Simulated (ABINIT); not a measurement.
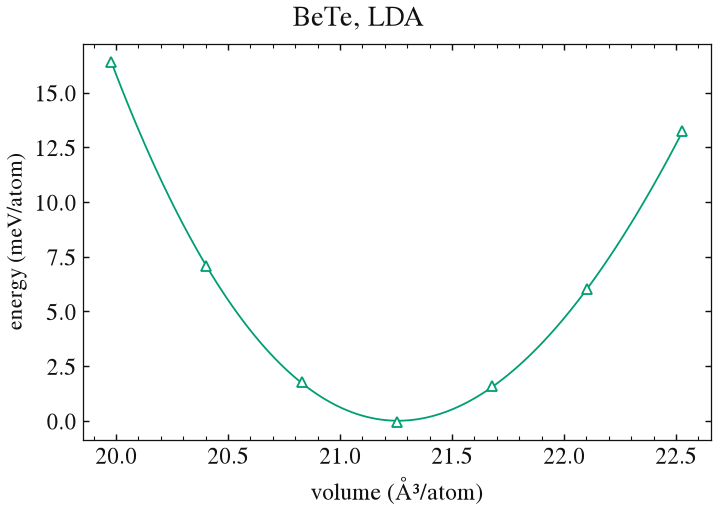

The figure shows the energy against volume for BeTe, space group F-43m (No. 216).

Cell as given: a = 3.917 Å, b = 3.917 Å, c = 3.917 Å, α = 60.00°, β = 60.00°, γ = 60.00°; 2 atoms.

How it was computed, with ABINIT 10.8.3: plane-wave DFT, no spin polarisation; energies at scaled volumes of the given cell, shape and fractions fixed, counted from the fit's minimum, third-order Birch-Murnaghan fit. Level: LDA.

k mesh 8×8×8; occupations Fermi–Dirac; smearing width 0.05 eV; potentials HGH LDA; wave cutoff 435.4 eV.

> What equilibrium volume and bulk modulus follow from the curve?

A third-order Birch–Murnaghan fit gives V0 = 21.26 Å³/atom, B0 = 61.5 GPa and B′ = 4.0.

Note: pressures at fixed basis lie under the slope of the energies; the cutoff is too low for a sound stress, which is left out.

Run time: the LDA equation of state behind this (2 atoms in its input) took 33 s of wall time on one thread of Arm Neoverse V1. Command: `abinit run.abi > log 2>&1`. The host was shared with other jobs.
